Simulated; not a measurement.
# BO (doublet): one geometry, many settings

Aim: run BO (doublet) at one geometry under a spread of methods and options, and see what each costs and gives.

Computed with an electronic-structure code, Gaussian basis. Level: the settings change from run to run.

13 further runs of the same task are left out: 4 that didn't finish, 9 set aside as unsound or not needed. Runs told in other sessions of the task aren't counted.

## (1) The system

The geometry is a PBE0/def2-TZVP stationary point (not a proven minimum).

2 atoms, charge 0, spin multiplicity 2.

Atoms are counted from 1 here; the program's logs count them from 0.

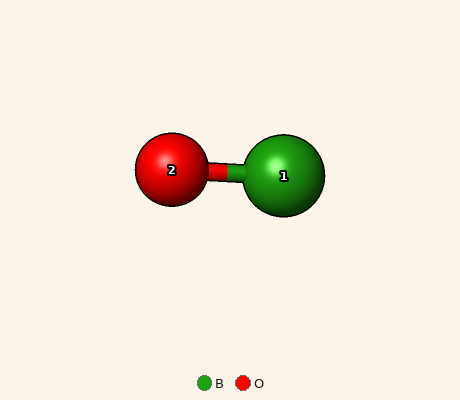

The structure; boron green, oxygen red; atoms are numbered from 1 in the order of the file.

Geometry (Å):

```xyz
2
charge 0, multiplicity 2
B     0.00000    0.00000    0.00000
O     0.00000    0.00000    1.20058
```

## (2) CCSD/def2-TZVP

File in.yaml:

```yaml
crystal:
  periodic: [false, false, false]
  atoms:
    - {symbol: B, position_ang: [0.000000, 0.000000, 0.000000]}
    - {symbol: O, position_ang: [0.000000, 0.000000, 1.200581]}
basis:
  gaussian: {orbitals: def2-TZVP}
magnetization: {spin_polarized: false, initial_magnetization: 1}
hamiltonian: {xc: {name: B3LYP}}
correlation: {method: ccsd, electrons: outside_noble_gas}
output: {forces: true}
```

Run with:

```
$ dft run in.yaml --threads 1 --pin off --events-out ev --progress --plain --max-ram 2393MiB
```

Log (excerpt; [...] marks lines left out):

```text
Functional definition: B3LYP
  name "B3LYP"
  cite "Stephens, Devlin, Chabalowski & Frisch, J. Phys. Chem. 98, 11623 (1994) doi:10.1021/j100096a001"
  cite "Becke, Phys. Rev. A 38, 3098 (1988) doi:10.1103/PhysRevA.38.3098"
  cite "Lee, Yang & Parr, Phys. Rev. B 37, 785 (1988) doi:10.1103/PhysRevB.37.785"
  cite "Vosko, Wilk & Nusair, Can. J. Phys. 58, 1200 (1980) doi:10.1139/p80-159"
[...]
404 factors; integrals over basis functions are off by at most 1.4e-3 eV
[...]
mean field -2723.01200433 eV, -100.0688454353 hartree, gradient 5.1e-7 eV, S^2 0.750000; 0 other end points of the search recorded, 0 dependent functions left out
[...]
2 core orbitals not correlated: weight in the atoms' cores, before any rotation towards them, 1.000 or more for the frozen orbitals, at most 0.000 for the correlated occupied ones
reference -2708.70037645 eV, -99.5429028115 hartree; 5, 4 occupied and 55, 56 virtual orbitals, 404 factors
second order -8.66744762 eV of doubles, -0.33730165 eV of singles
cycle   1  -8.04906524 eV  change    9.4e-1 eV  update   1.2e-1
[...]
cycle  14  -8.49854627 eV  change   -1.1e-6 eV  update   7.7e-7
[...]
Total energy: -2717.19892272 eV, -99.8552186266 hartree
Atom 0 at     0.000000     0.000000     0.000000 Å, force    -0.000000     0.000000    -0.265124 eV/Å
Atom 1 at     0.000000     0.000000     1.200581 Å, force    -0.000000    -0.000000     0.265124 eV/Å
Dipole moment:     0.000000     0.000000    -0.493707 e Å
```

It took 7.5 s on 1 thread of Arm Neoverse V1, shared host.

From the report: correlation -8.4985 eV; T1 0.018; largest double amplitude 0.04. The orbitals are Kohn-Sham ones, so correlation energy and T1 don't compare with those on Hartree-Fock orbitals.

## (3) NEVPT2(5,5)/6-31G

File in.yaml:

```yaml
crystal:
  periodic: [false, false, false]
  atoms:
    - {symbol: B, position_ang: [0.000000, 0.000000, 0.000000]}
    - {symbol: O, position_ang: [0.000000, 0.000000, 1.200581]}
basis:
  gaussian: {orbitals: 6-31G}
magnetization: {spin_polarized: false, initial_magnetization: 1}
correlation: {method: sc_nevpt2, electrons: outside_noble_gas, active_space: {window: {electrons: 5, orbitals: 5}}}
```

The command is unchanged.

Log:

```text
Functional definition: HF
  name "HF"
  cite "Fock, Z. Phys. 61, 126 (1930) doi:10.1007/BF01340294"
  parent pbe
  exchange = exact_x
  correlation = 0
201 factors; integrals over basis functions are off by at most 1.1e-4 eV
mean field evaluation 1: about -2702.7247 eV, gradient 3.8e1 eV
mean field evaluation 2: about -2702.7296 eV, gradient 3.8e1 eV
mean field evaluation 4: about -2706.5088 eV, gradient 4.2e0 eV
mean field evaluation 8: about -2706.6900 eV, gradient 9.9e-2 eV
mean field evaluation 16: about -2703.7505 eV, gradient 3.3e0 eV
mean field evaluation 32: about -2703.8325 eV, gradient 1.9e-1 eV
mean field -2706.69000392 eV, -99.4690229836 hartree, gradient 2.5e-6 eV, S^2 0.750000; 5 other end points of the search recorded, 0 dependent functions left out
reference -2706.69000392 eV, -99.4690229836 hartree; 7, 6 occupied and 11, 12 virtual orbitals, 201 factors
state -2708.79157710 eV, -99.5462543734 hartree
state -2708.79157710 eV, -99.5462543734 hartree; corrected -2711.43840194 eV, -99.6435233924 hartree
Total energy: -2711.43840194 eV, -99.6435233924 hartree
```

Run time: 0.24 s. Hardware: 1 thread of Arm Neoverse V1, shared host.

From the report: 28 determinants; active occupations 1.94, 1.94, 1.00, 0.06, 0.06.

## (4) CCSDT(Q)/B on ROHF/cc-pVDZ

File in.yaml:

```yaml
crystal:
  periodic: [false, false, false]
  atoms:
    - {symbol: B, position_ang: [0.000000, 0.000000, 0.000000]}
    - {symbol: O, position_ang: [0.000000, 0.000000, 1.200581]}
basis:
  gaussian: {orbitals: cc-pVDZ}
magnetization: {spin_polarized: false, initial_magnetization: 1}
correlation: {method: ccsdt_q_b, electrons: outside_noble_gas, diis_vectors: 12}
accuracy: high
scf: {lower_state_search: full}
```

Launched as before.

Log (excerpt; [...] marks lines left out):

```text
Functional definition: HF
  name "HF"
  cite "Fock, Z. Phys. 61, 126 (1930) doi:10.1007/BF01340294"
  parent pbe
[...]
514 factors; integrals over basis functions are off by at most 2.7e-9 eV
[...]
mean field -2708.16491136 eV, -99.5232248323 hartree, gradient 1.2e-8 eV, S^2 0.750000; 10 other end points of the search recorded, 0 dependent functions left out
[...]
determinant -2708.16491136 eV, -99.5232248323 hartree, with singles and doubles -2714.91456557 eV, -99.7712700496 hartree
determinant -2705.44952805 eV, -99.4234363361 hartree, with singles and doubles -2711.47191512 eV, -99.6447549790 hartree
2 core orbitals not correlated: weight in the atoms' cores, before any rotation towards them, 1.000 or more for the frozen orbitals, at most 0.000 for the correlated occupied ones
reference -2708.16491136 eV, -99.5232248323 hartree; 5, 4 occupied and 21, 22 virtual orbitals, 514 factors
second order -6.61340750 eV of doubles, -0.02531533 eV of singles
cycle   1  -6.39310513 eV  change    2.5e-1 eV  update   1.1e-1
[...]
cycle  28  -7.02101400 eV  change  -4.3e-10 eV  update  2.0e-10
perturbative correction -0.02135481 eV, -0.0007847750 hartree
Total energy: -2715.20728018 eV, -99.7820271129 hartree
```

Wall time 8 s (1 thread of Arm Neoverse V1, shared host).

From the report: correlation -7.0424 eV; T1 0.031; largest double amplitude 0.07.

## (5) CASSCF(7,4)/def2-SVP

File in.yaml:

```yaml
crystal:
  periodic: [false, false, false]
  atoms:
    - {symbol: B, position_ang: [0.000000, 0.000000, 0.000000]}
    - {symbol: O, position_ang: [0.000000, 0.000000, 1.200581]}
basis:
  gaussian: {orbitals: def2-SVP}
magnetization: {spin_polarized: false, initial_magnetization: 1}
correlation: {active_space: {window: {electrons: 7, orbitals: 4}, states: [{multiplicity: 2, weights: [1, 1, 1, 1]}], root: 3}}
```

Same command.

Log:

```text
Functional definition: HF
  name "HF"
  cite "Fock, Z. Phys. 61, 126 (1930) doi:10.1007/BF01340294"
  parent pbe
  exchange = exact_x
  correlation = 0
462 factors; integrals over basis functions are off by at most 2.0e-7 eV
mean field evaluation 1: about -2701.9937 eV, gradient 3.8e1 eV
mean field evaluation 2: about -2701.9966 eV, gradient 3.8e1 eV
mean field evaluation 4: about -2705.6982 eV, gradient 4.0e0 eV
mean field evaluation 8: about -2705.8512 eV, gradient 7.9e-2 eV
mean field evaluation 16: about -2703.0422 eV, gradient 1.7e-1 eV
mean field evaluation 32: about -2703.0424 eV, gradient 3.6e-4 eV
mean field -2705.85121042 eV, -99.4381978912 hartree, gradient 3.0e-6 eV, S^2 0.750000; 5 other end points of the search recorded, 0 dependent functions left out
reference -2705.85121042 eV, -99.4381978912 hartree; 7, 6 occupied and 21, 22 virtual orbitals, 462 factors
state -2703.94028651 eV, -99.3679727328 hartree
state -2702.79772764 eV, -99.3259844685 hartree
state -2702.79772764 eV, -99.3259844685 hartree
state -2699.98200567 eV, -99.2225085950 hartree
Total energy: -2699.98200567 eV, -99.2225085950 hartree
```

Wall time 0.27 s (1 thread of Arm Neoverse V1, shared host).

From the report: 4 determinants; active occupations (of the averaged states) 1.75, 1.75, 1.75, 1.75.

## (6) CCSDT(Q)/B on UHF/STO-3G

File in.yaml:

```yaml
crystal:
  periodic: [false, false, false]
  atoms:
    - {symbol: B, position_ang: [0.000000, 0.000000, 0.000000]}
    - {symbol: O, position_ang: [0.000000, 0.000000, 1.200581]}
basis:
  gaussian: {orbitals: STO-3G}
magnetization: {spin_polarized: true, initial_magnetization: 1}
correlation: {method: ccsdt_q_b, electrons: valence}
```

Launched as before.

Log (excerpt; [...] marks lines left out):

```text
Functional definition: HF
  name "HF"
  cite "Fock, Z. Phys. 61, 126 (1930) doi:10.1007/BF01340294"
  parent pbe
[...]
149 factors; integrals over basis functions are off by at most 3.9e-8 eV
[...]
mean field -2671.45518940 eV, -98.1741674333 hartree, gradient 7.0e-7 eV, S^2 0.938055; 3 other end points of the search recorded, 0 dependent functions left out
determinant -2671.45518940 eV, -98.1741674333 hartree, with singles and doubles -2674.59567178 eV, -98.2895780319 hartree
determinant -2668.13766929 eV, -98.0522508176 hartree, with singles and doubles -2670.06949285 eV, -98.1232440242 hartree
2 core orbitals not correlated: weight in the atoms' cores, before any rotation towards them, 1.000 or more for the frozen orbitals, at most 0.000 for the correlated occupied ones
reference -2671.45518940 eV, -98.1741674333 hartree; 5, 4 occupied and 3, 4 virtual orbitals, 149 factors
second order -2.68823148 eV of doubles, -0.00000000 eV of singles
cycle   1  -2.68540707 eV  change    2.8e-3 eV  update   1.1e-1
[...]
cycle  17  -3.38272062 eV  change    3.9e-7 eV  update   3.9e-7
perturbative correction 0.02559571 eV, 0.0009406248 hartree
Total energy: -2674.81231432 eV, -98.2975394982 hartree
```

It took 2.2 s on 1 thread of Arm Neoverse V1, shared host.

From the report: ⟨S²⟩ of the determinant 0.938 (pure doublet: 0.75); correlation -3.3571 eV; T1 0.048; largest double amplitude 0.13.

## (7) NEVPT2(5,8)/6-31G

File in.yaml:

```yaml
crystal:
  periodic: [false, false, false]
  atoms:
    - {symbol: B, position_ang: [0.000000, 0.000000, 0.000000]}
    - {symbol: O, position_ang: [0.000000, 0.000000, 1.200581]}
basis:
  gaussian: {orbitals: 6-31G}
magnetization: {spin_polarized: false, initial_magnetization: 1}
correlation: {method: sc_nevpt2, electrons: valence, active_space: {window: {electrons: 5, orbitals: 8}}}
```

Same command.

Log:

```text
Functional definition: HF
  name "HF"
  cite "Fock, Z. Phys. 61, 126 (1930) doi:10.1007/BF01340294"
  parent pbe
  exchange = exact_x
  correlation = 0
201 factors; integrals over basis functions are off by at most 1.1e-4 eV
mean field evaluation 1: about -2702.7247 eV, gradient 3.8e1 eV
mean field evaluation 2: about -2702.7296 eV, gradient 3.8e1 eV
mean field evaluation 4: about -2706.5088 eV, gradient 4.2e0 eV
mean field evaluation 8: about -2706.6900 eV, gradient 9.9e-2 eV
mean field evaluation 16: about -2703.7505 eV, gradient 3.3e0 eV
mean field evaluation 32: about -2703.8325 eV, gradient 1.9e-1 eV
mean field -2706.69000392 eV, -99.4690229836 hartree, gradient 2.5e-6 eV, S^2 0.750000; 5 other end points of the search recorded, 0 dependent functions left out
reference -2706.69000392 eV, -99.4690229836 hartree; 7, 6 occupied and 11, 12 virtual orbitals, 201 factors
state -2709.20776128 eV, -99.5615488599 hartree
state -2709.20776128 eV, -99.5615488599 hartree; corrected -2711.57969444 eV, -99.6487157961 hartree
Total energy: -2711.57969444 eV, -99.6487157961 hartree
```

Wall time 4.6 s (1 thread of Arm Neoverse V1, shared host).

From the report: 402 determinants; active occupations 1.93, 1.93, 1.00, 0.06, 0.06, 0.00, 0.00, 0.00.

## (8) The runs in one table

Where basis and cores are those of an earlier FCI/6-31G run (-2711.7868 eV), and the records show the same count of frozen orbitals and kind of state, the miss against it is given; a blank cell means that this couldn't be shown.

| level | correlated | functions | energy (eV) | from FCI (meV) | time |
| --- | --- | --- | --- | --- | --- |
| CCSD/def2-TZVP (on B3LYP orbitals) | outside noble gas | 62 | -2717.1989 |  | 7.5 s |
| NEVPT2(5,5)/6-31G | outside noble gas | 18 | -2711.4384 | 348.4 | 0.24 s |
| CCSDT(Q)/B on ROHF/cc-pVDZ | outside noble gas | 28 | -2715.2073 |  | 8 s |
| CASSCF(7,4)/def2-SVP (excited root 3 of an average) |  | 28 | -2699.9820 |  | 0.27 s |
| CCSDT(Q)/B on UHF/STO-3G | valence | 10 | -2674.8123 |  | 2.2 s |
| NEVPT2(5,8)/6-31G | valence | 18 | -2711.5797 |  | 4.6 s |

## (9) Outcome

```
quantity                            value
    runs                                6
quickest        NEVPT2(5,5)/6-31G, 0.24 s
 slowest  CCSDT(Q)/B on ROHF/cc-pVDZ, 8 s
```

Total energies in different bases, with other cores or another treatment of relativity can't be set against each other. CCSDT(Q)/B on ROHF/cc-pVDZ took 33 times as long as NEVPT2(5,5)/6-31G; the jobs differ in more than the method.
